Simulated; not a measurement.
## Run report: LaAlCuNi$_{3}$, single-point calculation (part 1 of 2)

System: LaAlCuNi$_{3}$ (P2/m, 6 atoms in the cell).
Method: DFT PBEsol, scalar-relativistic, plane waves, PAW, spin-polarised.

The structure derives from a Materials Project entry. Figures and captions count atoms from 1; the log counts them from 0 in places.

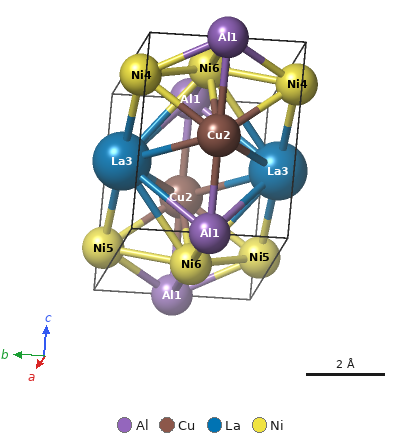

Figure 1. The input geometry (ball-and-stick view of the cell of the calculation, seen at an oblique angle; atoms are numbered from 1 in the order of the input). An atom can appear more than once, as a periodic image.

## Results in brief

| quantity | value |
| --- | --- |
| outcome | converged |
| space group (tolerance 0.01 Å) | P2/m (10) |
| electrons treated | 87 |
| free energy | −30691.8171 eV |
| Fermi energy | 13.976 eV |
| gap on the k-point mesh | none (metallic) |
| net moment of the cell | 0.00 μB |
| integrated absolute moment | 0.00 μB |
| pressure | −5.91 GPa |
| largest force (length of the vector) | 0.089 eV/Å |
| hardware | 8 threads of Arm Neoverse V1, 24 GiB of memory available, shared host |
| wall time | 7.6 s (CPU time 56 s) |
| peak memory | 0.74 GiB |

The electronic state found may not be the lowest one. The program warns: some starting moments were not kept. The cell is under a tension of 5.9 GPa at this level, so it is not at its equilibrium volume.

## Input
```yaml
crystal:
  lattice:
    - [5.04485142, 0.0, 0.0]
    - [0.0, 4.0848515, 0.0]
    - [-2.45007513, 0.0, 4.50515328]
  atoms:
    - { symbol: Al, position: [0.0, 0.5, 0.0] }
    - { symbol: Cu, position: [0.0, 0.5, 0.5] }
    - { symbol: La, position: [0.5, 0.0, 0.5] }
    - { symbol: Ni, position: [0.167706, 0.0, 0.837289], spin: 0.8 }
    - { symbol: Ni, position: [0.832294, 0.0, 0.162711], spin: 0.8 }
    - { symbol: Ni, position: [0.5, 0.5, 0.0], spin: 0.8 }
basis:
  ecutwfc: 420
kpoints:
  mp_grid: { grid: [4, 4, 4] }
hamiltonian:
  xc: pbesol
scf:
  occupations: { method: gaussian, width: 0.1 }
  lower_state_search: "off"
output:
  forces: true
  stress: true
  eigenvalues: true
  populations: true
magnetization:
  spin_polarized: true
```

Run as:
```bash
dft run input.yaml --threads 8 --pin off --max-ram 14336MiB --backend cpu --events-out ev --progress --plain --runs-dir out
```

## Log
```
La: projections on atomic orbitals take those of the free atom [Kr 4d10] 4f0 5s2 5p6 5d1 6s2, of charge +0.00 (hamiltonian.pseudopotentials.projection_atoms); the dataset's partial waves leave at most 1.9e-5 of an orbital's norm unspanned inside its sphere
Engine: dft, aarch64-unknown-linux-gnu
Pseudopotentials: kind: paw
Pseudopotential: Al, paw, valence charge 3, recommended cutoff 420 eV (normal), Al.paw
Pseudopotential: Cu, paw, valence charge 19, recommended cutoff 420 eV (normal), Cu.paw
Pseudopotential: La, paw, valence charge 11, recommended cutoff 420 eV (normal), La.paw
Pseudopotential: Ni, paw, valence charge 18, recommended cutoff 420 eV (normal), Ni.paw
Functional definition: PBEsol
  exchange = pbesol_x
  correlation = pbesol_c
Crystal: 6 atoms, lattice volume = 92.840 Å³
Basis set: ecut = 420 eV, 1803 PW (Γ), exchange–correlation on 72×60×72 points (8 copies of the dense FFT grid, shifted against one another)
Bands: 54, of which v1, the nominal top of the filled ones, is band 44 counted from 1 (43 counted from 0)
Symmetry: 4 space group operations
Space group: P2/m (ITA 10), of the structure as read, at distance tolerance 4.5e-5 Å
Magnetic group: BNS 10.42 (UNI 49), of the structure as read, at distance tolerance 4.5e-5 Å
k-points: 30 of 64
Non-local potential: Al, projectors of the file, l = 0: 2, l = 1: 2, l = 2: 1
Non-local potential: Cu, projectors of the file, l = 0: 3, l = 1: 2, l = 2: 3, l = 3: 1
Non-local potential: La, projectors of the file, l = 0: 3, l = 1: 2, l = 2: 2, l = 3: 3
Non-local potential: Ni, projectors of the file, l = 0: 3, l = 1: 2, l = 2: 3, l = 3: 1
PAW form: soft (Blöchl's): semilocal exchange-correlation on the pseudo side does not see the compensation charge
PAW frozen core: Al, regenerated for the run's functional, and the local potential with it (the file was generated under x = pbe(κ = 0.804, μ = 0.2195149727645171), c = pbe(β = 0.06672455060314922))
PAW frozen core: Cu, regenerated for the run's functional, and the local potential with it (the file was generated under x = pbe(κ = 0.804, μ = 0.2195149727645171), c = pbe(β = 0.06672455060314922))
PAW frozen core: La, regenerated for the run's functional, and the local potential with it (the file was generated under x = pbe(κ = 0.804, μ = 0.2195149727645171), c = pbe(β = 0.06672455060314922))
PAW frozen core: Ni, regenerated for the run's functional, and the local potential with it (the file was generated under x = pbe(κ = 0.804, μ = 0.2195149727645171), c = pbe(β = 0.06672455060314922))
PAW one-centre angular grid: Al, 110 points (default); XC on 64 Gauss nodes
PAW one-centre angular grid: Cu, 590 points (default); XC on 64 Gauss nodes
PAW one-centre angular grid: La, 590 points (default); XC on 64 Gauss nodes
PAW one-centre angular grid: Ni, 590 points (default); XC on 64 Gauss nodes
Initial density: superposition of atomic densities (chi_scale 0.1, normalization cell, long waves kept (reshape's long-wave potential 0.00 eV rms))
Starting moments: Σ|m| = 2.4 μB on 3 of 6 sites
Initial wavefunctions: pseudopotential atomic-orbital guess
Functional: x = pbesol(κ = 0.804, μ = 0.12345679012345678), c = pbesol(β = 0.046)
SCF iter   1: F=—  HF=-30709.220951 eV  |F-HF|=—  |Δ(HF+E_count)|=         —  Δρ=4.21e-1 (↑4.03e-1 ↓4.21e-1)  dr2=5.90e2  dr2_m=2.34e0  M=0.361 μB ∫|m|=0.528 μB  β_m=0.30  ethr=3.10e-3  ⟨swp⟩=5.6  Hψ=10881  notcnv=0
preconditioner: auto → Kerker (q_TF=auto, 2.699 Å⁻¹)  [metal: Δε(μ)=0.001 eV  Ē_g=6.011 eV  σ=0.100 eV  W_gap=0.01  n_scr=26 (ndim 8)  ℏωp=28.1 eV  f_vac=0.000  D(μ)=6.53/eV (n_scr^D=70)]
spin=Collinear: Kerker preconditioning applied to the charge; magnetization (m = ρ↑ − ρ↓) channel mixes plain (no charge-response kernel on spin).
SCF iter   2: F=—  HF=-30728.241717 eV  |F-HF|=—  |Δ(HF+E_count)|=    1.90e1  Δρ=2.19e-1 (↑2.19e-1 ↓2.19e-1)  dr2=1.02e2  dr2_m=1.43e-1  M=1.491 μB ∫|m|=1.683 μB  β_m=0.30  ethr=3.10e-3  ⟨swp⟩=3.9  Hψ=10648  notcnv=0  defer=179
SCF iter   3: F=—  HF=-30697.714724 eV  |F-HF|=—  |Δ(HF+E_count)|=    3.05e1  Δρ=1.29e-1 (↑1.06e-1 ↓1.29e-1)  dr2=2.95e1  dr2_m=8.76e-1  M=0.474 μB ∫|m|=0.614 μB  β_m=0.30  ethr=3.10e-3  ⟨swp⟩=4.0  Hψ=8793  notcnv=0  defer=274
SCF iter   4: F=—  HF=-30693.688048 eV  |F-HF|=—  |Δ(HF+E_count)|=    4.03e0  Δρ=7.84e-2 (↑7.84e-2 ↓7.61e-2)  dr2=1.29e1  dr2_m=3.08e-1  M=0.628 μB ∫|m|=0.738 μB  β_m=0.30  ethr=3.10e-3  ⟨swp⟩=2.8  Hψ=6802  notcnv=0  defer=314
SCF iter   5: F=—  HF=-30691.894967 eV  |F-HF|=—  |Δ(HF+E_count)|=    1.79e0  Δρ=3.36e-2 (↑3.29e-2 ↓3.36e-2)  dr2=2.32e0  dr2_m=2.78e-1  M=0.470 μB ∫|m|=0.593 μB  β_m=0.30  ethr=3.10e-3  ⟨swp⟩=3.1  Hψ=8238  notcnv=0  defer=289
SCF iter   6: F=—  HF=-30691.875087 eV  |F-HF|=—  |Δ(HF+E_count)|=   1.99e-2  Δρ=2.08e-2 (↑1.65e-2 ↓2.08e-2)  dr2=6.20e-1  dr2_m=2.08e-1  M=0.357 μB ∫|m|=0.490 μB  β_m=0.30  ethr=2.67e-3  ⟨swp⟩=2.0  Hψ=4079  notcnv=0  defer=299
SCF iter   7: F=—  HF=-30692.410558 eV  |F-HF|=—  |Δ(HF+E_count)|=   5.35e-1  Δρ=3.52e-2 (↑3.52e-2 ↓3.50e-2)  dr2=2.77e0  dr2_m=1.04e-1  M=0.399 μB ∫|m|=0.475 μB  β_m=0.30  ethr=7.13e-4  ⟨swp⟩=3.3  Hψ=6899  notcnv=0  defer=270
SCF iter   8: F=—  HF=-30691.754953 eV  |F-HF|=—  |Δ(HF+E_count)|=   6.56e-1  Δρ=1.23e-2 (↑1.23e-2 ↓8.71e-3)  dr2=3.49e-2  dr2_m=8.95e-2  M=0.298 μB ∫|m|=0.401 μB  β_m=0.30  ethr=7.13e-4  ⟨swp⟩=2.8  Hψ=6869  notcnv=0  defer=247
SCF iter   9: F=—  HF=-30691.802819 eV  |F-HF|=—  |Δ(HF+E_count)|=   4.79e-2  Δρ=9.43e-3 (↑8.81e-3 ↓9.43e-3)  dr2=1.89e-2  dr2_m=6.63e-2  M=0.256 μB ∫|m|=0.346 μB  β_m=0.30  ethr=4.02e-5  ⟨swp⟩=2.1  Hψ=6777  notcnv=0  defer=252
Mixer restart at iter 9: flushing history
spin-set hold released at iteration 9 (site moments contracting): the magnetisation degrees of freedom join the quasi-Newton model from the next iteration; the mixer history was flushed
SCF iter  10: F=—  HF=-30691.805031 eV  |F-HF|=—  |Δ(HF+E_count)|=   2.21e-3  Δρ=8.93e-3 (↑8.93e-3 ↓8.64e-3)  dr2=4.60e-2  dr2_m=4.90e-2  M=0.215 μB ∫|m|=0.301 μB  β_m=0.48  ethr=2.17e-5  ⟨swp⟩=2.2  Hψ=5846  notcnv=0  defer=252
SCF iter  11: F=—  HF=-30691.815900 eV  |F-HF|=—  |Δ(HF+E_count)|=   1.09e-2  Δρ=7.52e-3 (↑7.52e-3 ↓7.34e-3)  dr2=6.21e-2  dr2_m=2.88e-2  M=0.175 μB ∫|m|=0.243 μB  β_m=0.60  ethr=2.17e-5  ⟨swp⟩=2.0  Hψ=6468  notcnv=0  defer=255
SCF iter  12: F=—  HF=-30691.875828 eV  |F-HF|=—  |Δ(HF+E_count)|=   5.99e-2  Δρ=1.85e-2 (↑1.75e-2 ↓1.85e-2)  dr2=9.13e-1  dr2_m=8.01e-3  M=0.096 μB ∫|m|=0.143 μB  β_m=0.23  ethr=2.17e-5  ⟨swp⟩=2.2  Hψ=6199  notcnv=0  defer=257  recentre
SCF iter  13: F=—  HF=-30691.815596 eV  |F-HF|=—  |Δ(HF+E_count)|=   6.02e-2  Δρ=4.40e-3 (↑2.16e-3 ↓4.40e-3)  dr2=4.61e-3  dr2_m=8.94e-3  M=0.097 μB ∫|m|=0.142 μB  β_m=0.36  ethr=2.17e-5  ⟨swp⟩=2.1  Hψ=6281  notcnv=0  defer=257
SCF iter  14: F=—  HF=-30691.814599 eV  |F-HF|=—  |Δ(HF+E_count)|=   9.97e-4  Δρ=1.62e-3 (↑1.62e-3 ↓1.35e-3)  dr2=2.24e-3  dr2_m=6.65e-4  M=0.026 μB ∫|m|=0.050 μB  β_m=0.68  ethr=5.30e-6  ⟨swp⟩=1.6  Hψ=4161  notcnv=0  defer=258
SCF iter  15: F=—  HF=-30691.817754 eV  |F-HF|=—  |Δ(HF+E_count)|=   3.16e-3  Δρ=1.40e-3 (↑1.39e-3 ↓1.40e-3)  dr2=5.02e-3  dr2_m=9.74e-5  M=0.008 μB ∫|m|=0.016 μB  β_m=0.73  ethr=2.57e-6  ⟨swp⟩=2.2  Hψ=5910  notcnv=0  defer=258
SCF iter  16: F=—  HF=-30691.817085 eV  |F-HF|=—  |Δ(HF+E_count)|=   6.70e-4  Δρ=4.55e-4 (↑4.55e-4 ↓2.42e-4)  dr2=3.67e-4  dr2_m=1.82e-5  M=0.002 μB ∫|m|=0.006 μB  β_m=0.74  ethr=2.57e-6  ⟨swp⟩=2.0  Hψ=4217  notcnv=0  defer=258
SCF iter  17: F=—  HF=-30691.817097 eV  |F-HF|=—  |Δ(HF+E_count)|=   1.28e-5  Δρ=1.10e-4 (↑9.17e-5 ↓1.10e-4)  dr2=8.01e-6  dr2_m=5.89e-6  M=-0.000 μB ∫|m|=0.004 μB  β_m=0.87  ethr=4.22e-7  ⟨swp⟩=1.9  Hψ=4733  notcnv=0  defer=256
SCF iter  18: F=—  HF=-30691.817110 eV  |F-HF|=—  |Δ(HF+E_count)|=   1.25e-5  Δρ=5.48e-5 (↑2.08e-5 ↓5.48e-5)  dr2=2.84e-6  dr2_m=4.63e-7  M=-0.000 μB ∫|m|=0.001 μB  β_m=0.87  ethr=9.21e-9  ⟨swp⟩=2.0  Hψ=4995  notcnv=0  defer=256
SCF iter  19: F=—  HF=-30691.817110 eV  |F-HF|=—  |Δ(HF+E_count)|=   8.90e-8  Δρ=1.27e-5 (↑7.71e-6 ↓1.27e-5)  dr2=1.43e-7  dr2_m=3.43e-8  M=-0.000 μB ∫|m|=0.000 μB  β_m=0.91  ethr=3.26e-9  ⟨swp⟩=1.8  Hψ=3612  notcnv=0  defer=256
SCF iter  20: F=—  HF=-30691.817110 eV  |F-HF|=—  |Δ(HF+E_count)|=   1.80e-8  Δρ=7.55e-6 (↑7.39e-6 ↓7.55e-6)  dr2=1.35e-7  dr2_m=3.55e-9  M=-0.000 μB ∫|m|=0.000 μB  β_m=0.92  ethr=1.15e-10  ⟨swp⟩=11.4  Hψ=13918  notcnv=0
iter 21 did not close the SCF: its close was put off for a magnetic moment that had not settled (scf_convergence_deferred on its scf_iter line)
SCF iter  21: F=-30691.817110 eV  HF=-30691.817110 eV  |F-HF|=3.38e-8  |Δ(HF+E_count)|=   1.26e-8  Δρ=3.78e-6 (↑2.92e-6 ↓3.78e-6)  dr2=3.16e-8  dr2_m=4.60e-10  M=-0.000 μB ∫|m|=0.000 μB  β_m=0.79  ethr=1.15e-10  ⟨swp⟩=3.0  Hψ=10385  notcnv=0
SCF iter  22: F=-30691.817110 eV  HF=-30691.817110 eV  |F-HF|=1.28e-8  |Δ(HF+E_count)|=   1.21e-9  Δρ=2.17e-6 (↑2.17e-6 ↓1.98e-6)  dr2=1.27e-8  dr2_m=1.76e-11  M=-0.000 μB ∫|m|=0.000 μB  ethr=3.63e-11  ⟨swp⟩=2.2  Hψ=9298  notcnv=0
WARN: the starting moments were not kept: the SCF closed with an absolute magnetisation of 5.9e-6 μB, where they sum to 2.4 μB in size (3 sites). That is at most 0.1 of that sum. Measured as dr2_m measures the in/out step, that magnetisation stands 1.2e-11 eV from none, at or under the dr2_threshold of 1.0e-7 eV: it is no larger than a step whose dr2_m would equal this threshold. The system may hold no moment; this SCF shows only that its start led to no more than that. To try another start: raise the starting moments (crystal.atoms[].spin, magnetization.per_species, magnetization.initial_magnetization, or on a non-collinear deck that types none of these the spinor_matrix: blocks that start its atoms; where the total moment is fixed, keep their sum and leave initial_magnetization as it is; typed ones take the place of any that the run laid by itself, positive ones on a crystal's lanthanoids without a Hubbard term where scf.initial_density.shell_occupations: [] is typed) or, if the notice of its spin-set hold's release reads "site moments contracting" or "site moments show no strong build", lengthen the hold (scf.mixing.spin_hold: { on: { confirm: 4 } }). Each may lead to a state that holds a moment. A second SCF, from the converged charge density, with the starting moments and any scf.initial_density.shell_occupations laid on it anew, would have followed, and was not run: the deck does not ask for one (magnetization.retry_lost_moments is false, the default). To let it run, set magnetization.retry_lost_moments: true and run the deck again, where that key's refused combinations let it; where memory then withholds it, that run's warning says so.
SCF 1 converged in 22 iterations: F = -30691.817110 eV  dr2 = 1.27e-8
  greatest PAW one-centre occupation: 1.001 electrons in one spin orbital (limit 2), on the Ni atom at site 4 (counted from 0), in its partial waves of l = 1
```
